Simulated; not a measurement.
# Neighbours in YbBi₂IO₄, shell by shell

YbBi₂IO₄ in the tetragonal space group P4/mmm, a = 3.837 Å and c = 9.379 Å. Cell and atoms were relaxed with LDA.

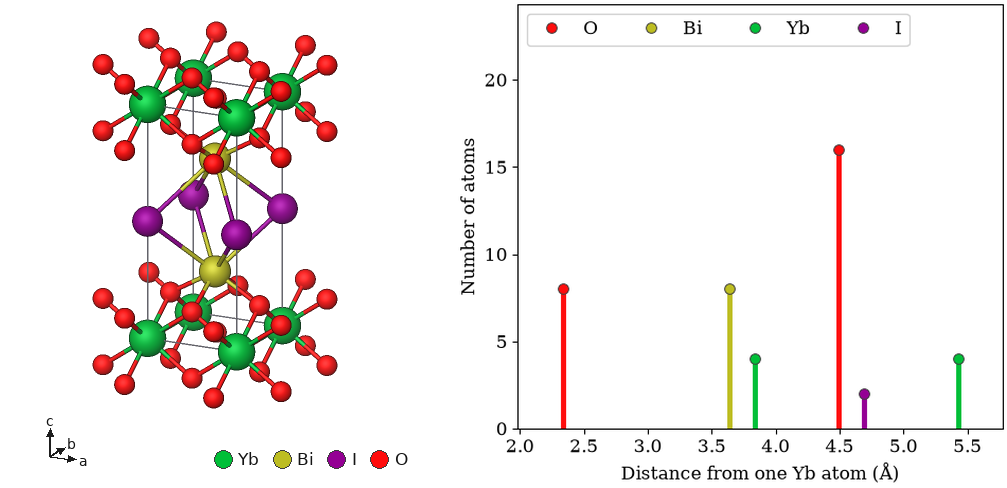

Counting outward from one Yb, the atoms come in shells: 8 O at 2.33 Å, 8 Bi at 3.64 Å, 4 Yb at 3.84 Å and 16 O at 4.49 Å. A pair distribution function has its peaks at these distances, each broadened by the atoms' motion. The nearest other Yb atoms lie 3.84 Å away, 1.64 times as far as the first shell.

| distance (Å) | element | atoms |
| --- | --- | --- |
| 2.334 | O | 8 |
| 3.642 | Bi | 8 |
| 3.837 | Yb | 4 |
| 4.491 | O | 16 |
| 4.689 | I | 2 |
| 5.426 | Yb | 4 |

The run (cell relaxation, LDA, spin-polarised, YbBi2IO4, 8 atoms, k-mesh 6×6×4, cutoff 420 eV) took 58 s on 8 threads of Arm Neoverse V2, shared host.
